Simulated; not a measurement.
# Single-point calculation, with input and output: C₂H₆AlF

System: C₂H₆AlF.
Method: RKS CAM-B3LYP-D4/def2-TZVPP.

The geometry comes from this level: PBE0-D4/def2-TZVP.

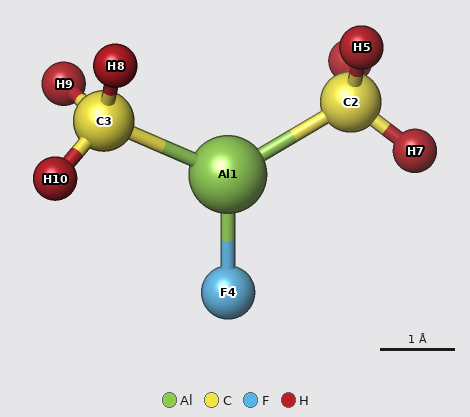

*The input geometry (ball-and-stick view, seen at a tilt; atoms are numbered from 1 in the order of the input). Sticks mark near contacts.*

Bond lengths as drawn: Al–C 1.94 Å, Al–F 1.66 Å and C–H 1.09 to 1.10 Å.

Summary

| quantity | value |
| --- | --- |
| outcome | converged |
| total energy | −11489.1455 eV |
| mean-field energy | −11489.0223 eV |
| dispersion energy | −0.1232 eV |
| SCF solution under orbital rotations | stable |
| hardware | 8 threads of Arm Neoverse V2, 23 GiB of memory available, shared host |
| wall time | 0.95 s (CPU time 6 s) |
| peak memory | 0.66 GiB |

The input
```yaml
crystal:
  periodic: [false, false, false]
  atoms:
    - {symbol: Al, position_ang: [-0.298180, -0.540907, 0.234583]}
    - {symbol: C, position_ang: [1.369688, -0.615922, 1.228251]}
    - {symbol: C, position_ang: [-0.505401, -0.841355, -1.673743]}
    - {symbol: F, position_ang: [-1.677239, -0.226164, 1.100881]}
    - {symbol: H, position_ang: [2.208180, -0.219892, 0.648309]}
    - {symbol: H, position_ang: [1.620364, -1.653646, 1.475334]}
    - {symbol: H, position_ang: [1.310579, -0.065867, 2.170364]}
    - {symbol: H, position_ang: [0.345890, -0.456708, -2.242527]}
    - {symbol: H, position_ang: [-0.567332, -1.914510, -1.886527]}
    - {symbol: H, position_ang: [-1.417296, -0.383107, -2.063820]}
basis:
  gaussian: {orbitals: def2-TZVPP}
hamiltonian: {xc: {name: CAM-B3LYP}, dispersion: d4}
```

Launch command:
```bash
dft run in.yaml --threads 8 --pin off --events-out ev --progress --plain --max-ram 19148MiB
```

Output
```
Functional definition: CAM-B3LYP
  name "CAM-B3LYP"
  cite "Yanai, Tew & Handy, Chem. Phys. Lett. 393, 51 (2004) doi:10.1016/j.cplett.2004.06.011"
  cite "Iikura, Tsuneda, Yanai & Hirao, J. Chem. Phys. 115, 3540 (2001) doi:10.1063/1.1383587"
  cite "Becke, Phys. Rev. A 38, 3098 (1988) doi:10.1103/PhysRevA.38.3098"
  cite "Lee, Yang & Parr, Phys. Rev. B 37, 785 (1988) doi:10.1103/PhysRevB.37.785"
  cite "Vosko, Wilk & Nusair, Can. J. Phys. 58, 1200 (1980) doi:10.1139/p80-159"
  parameter alpha = 0.19
  parameter beta = 0.46
  parameter omega = 0.33/bohr
  parameter ac = 0.81
  # Exact exchange under (alpha + beta erf(omega r))/r, Becke's under what is left of 1/r.
  exchange = (1 - alpha - beta)*b88_x + beta*b88_x_sr(omega) + alpha*exact_x + beta*exact_x_lr(omega)
  correlation = (1 - ac)*vwn5_c + ac*lyp_c
1158 factors; their error is unknown
303 factors; integrals over basis functions are off by at most 7.9e-6 eV
mean field evaluation 1: about -11479.4767 eV, gradient 7.0e1 eV
mean field evaluation 2: about -11479.4518 eV, gradient 7.3e1 eV
mean field evaluation 4: about -11489.0098 eV, gradient 2.3e0 eV
mean field evaluation 8: about -11489.0181 eV, gradient 4.9e-2 eV
mean field evaluation 16: about -11489.0222 eV, gradient 4.9e-5 eV
mean field -11489.02216388 eV, -422.2137769835 hartree, gradient 4.9e-5 eV, S^2 0.000000; 0 other end points of the search recorded, 0 dependent functions left out
reference -11489.02230194 eV, -422.2137820574 hartree; 20, 20 occupied and 199, 199 virtual orbitals, 1158 factors
Total energy: -11489.14549035 eV, -422.2183091478 hartree
```
